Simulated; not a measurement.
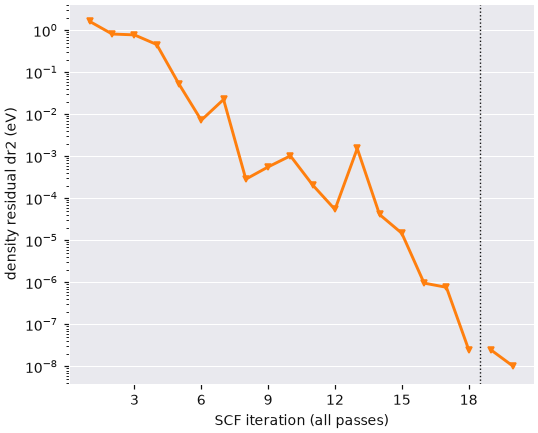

The plot shows the SCF iterations of a calculation: density residual dr2. The dotted line parts a first SCF on fewer bands from the closing SCF on all bands, which starts from the first one's density.

Program: an electronic-structure code.

```
crystal:
  lattice:
    - [3.618, 0.0, 0.0]
    - [0.0, 3.618, 0.0]
    - [0.0, 0.0, 3.618]
  atoms:
    - { symbol: Gd, position: [0.0, 0.0, 0.0], spin: 7.0 }
    - { symbol: Zn, position: [0.5, 0.5, 0.5] }
magnetization:
  noncollinear: true
  spin_orbit: true
kpoints:
  mp_grid: { grid: [11, 11, 11] }
  band_path:
    path:
      - [0.0, 0.0, 0.0]
      - [0.0, 0.5, 0.0]
      - [0.5, 0.5, 0.0]
      - [0.0, 0.0, 0.0]
      - [0.5, 0.5, 0.5]
      - [0.0, 0.5, 0.0]
      - [0.5, 0.5, 0.5]
      - [0.5, 0.5, 0.0]
    npoints: 5
scf:
  occupations: { method: fermi_dirac, width: 0.05 }
hamiltonian:
  xc: pbe
  pseudopotentials: { kind: paw_fr }
output:
  forces: true
  stress: true
  eigenvalues: true
  efg: { contact_densities: true }
```

**How did this run end?**

It converged, after 20 iterations in all. There are 2 passes, of 18 and 2 iterations. In pass 1 (steps counted along the axis), the residual falls unevenly and jumps up by a factor of two or more twice on the way down, most sharply at step 13 (by a factor of about 30). The program keeps the magnetisation out of the quasi-Newton mixer until iteration 11 and then restarts the mixer with it.

Time and hardware: the run behind this (2 atoms in its input) took 4.1 min of wall time on one thread (processor not recorded). The program was a development build.
